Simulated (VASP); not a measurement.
# ZrO₂: electron bands, by element

ZrO₂ in the cubic space group Fm3̄m, with a = 5.097 Å. Calculated in VASP with the rev-vdW-DF2 functional (7 × 7 × 7 k-points). The size of the dots shows how much of each state lies on each element, as shares of the weight projected on atoms.

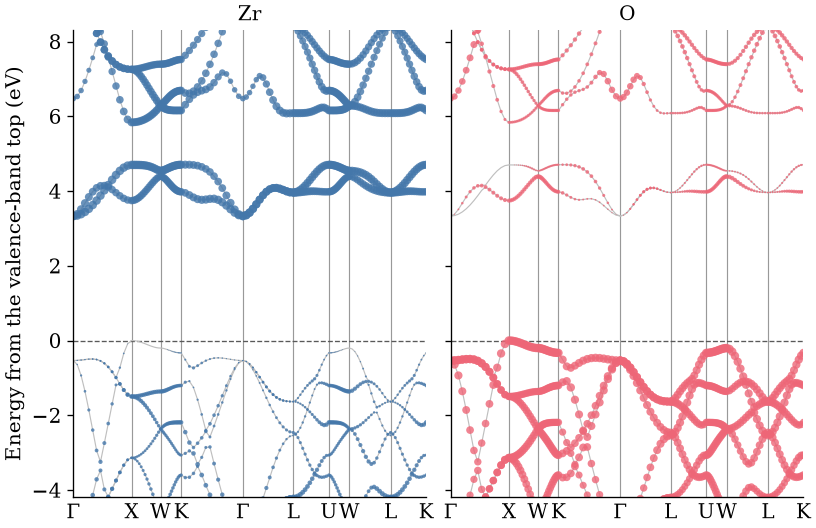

At the valence-band top, at X, nearly all of the weight lies on O. At the conduction-band bottom, at Γ, nearly all of the weight lies on Zr. On the lines shown, the highest filled state is at X, the lowest empty one at Γ. The gap between them is 3.33 eV and indirect; the smallest vertical gap is 3.74 eV, at X. Pure ZrO₂ takes this form only at high temperature.

Run time: 85 s on 2 MPI ranks of Intel Xeon Platinum 8488C (Sapphire Rapids), shared host (VASP, SCF and bands, rev-vdW-DF2, ZrO2, 3 atoms, k-mesh 7×7×7, cutoff 520 eV).
